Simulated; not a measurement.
# C2H3Si (charge −1): single-point calculation

- system: C2H3Si, charge −1
- method: RKS B3LYP-D4/def2-TZVPPD

The geometry comes from this level: PBE0-D4/def2-TZVPD.

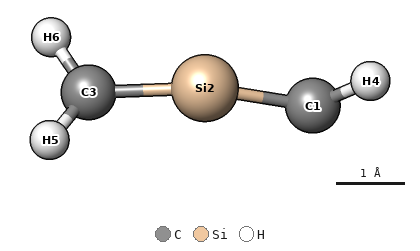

Figure 1. The input geometry (ball-and-stick view, seen at a tilt; atoms are numbered from 1 in the order of the input).

## Input file
```yaml
crystal:
  periodic: [false, false, false]
  atoms:
    - {symbol: C, position_ang: [-1.562941, -1.095074, -1.069326]}
    - {symbol: Si, position_ang: [-0.698491, 0.002215, -0.158854]}
    - {symbol: C, position_ang: [0.662370, 0.809058, 0.556665]}
    - {symbol: H, position_ang: [-2.647605, -1.141409, -1.162377]}
    - {symbol: H, position_ang: [1.052719, 1.729378, 0.133682]}
    - {symbol: H, position_ang: [0.978527, 0.579908, 1.569556]}
basis:
  gaussian: {orbitals: "def2-TZVPPD.json"}
total_charge: -1
hamiltonian: {xc: {name: B3LYP}, dispersion: d4}
```

Run on 2 threads of Arm Neoverse V1, 23 GiB of memory available, shared host.

Launched with:
```bash
dft run in.yaml --threads 2 --pin off --events-out ev --progress --plain --max-ram 4352MiB
```

## Log
```
Functional definition: B3LYP
  name "B3LYP"
  cite "Stephens, Devlin, Chabalowski & Frisch, J. Phys. Chem. 98, 11623 (1994) doi:10.1021/j100096a001"
  cite "Becke, Phys. Rev. A 38, 3098 (1988) doi:10.1103/PhysRevA.38.3098"
  cite "Lee, Yang & Parr, Phys. Rev. B 37, 785 (1988) doi:10.1103/PhysRevB.37.785"
  cite "Vosko, Wilk & Nusair, Can. J. Phys. 58, 1200 (1980) doi:10.1139/p80-159"
  parameter a0 = 0.2
  parameter ax = 0.72
  parameter ac = 0.81
  exchange = (1 - a0 - ax)*slater_x + ax*b88_x + a0*exact_x
  correlation = (1 - ac)*vwn_rpa_c + ac*lyp_c
840 factors; their error is unknown
mean field evaluation 1: about -9988.6815 eV, gradient 6.2e1 eV
mean field evaluation 2: about -9955.0191 eV, gradient 1.0e2 eV
mean field evaluation 4: about -9998.4248 eV, gradient 1.1e1 eV
mean field evaluation 8: about -9998.7381 eV, gradient 2.4e-1 eV
mean field evaluation 16: about -9998.7470 eV, gradient 1.5e-4 eV
mean field -9998.74698265 eV, -367.4471742182 hartree, gradient 2.4e-5 eV, S^2 0.000000; 0 other end points of the search recorded, 0 dependent functions left out
reference -9998.74723208 eV, -367.4471833847 hartree; 15, 15 occupied and 158, 158 virtual orbitals, 840 factors
Total energy: -9998.95627696 eV, -367.4548656423 hartree
```

## Key numbers

- outcome: converged
- total energy: −9998.9563 eV
- mean-field energy: −9998.7472 eV
- dispersion energy: −0.2090 eV
- SCF solution under orbital rotations: stable
- wall time: 2.4 s (CPU time 4.6 s)
- peak memory: 0.29 GiB
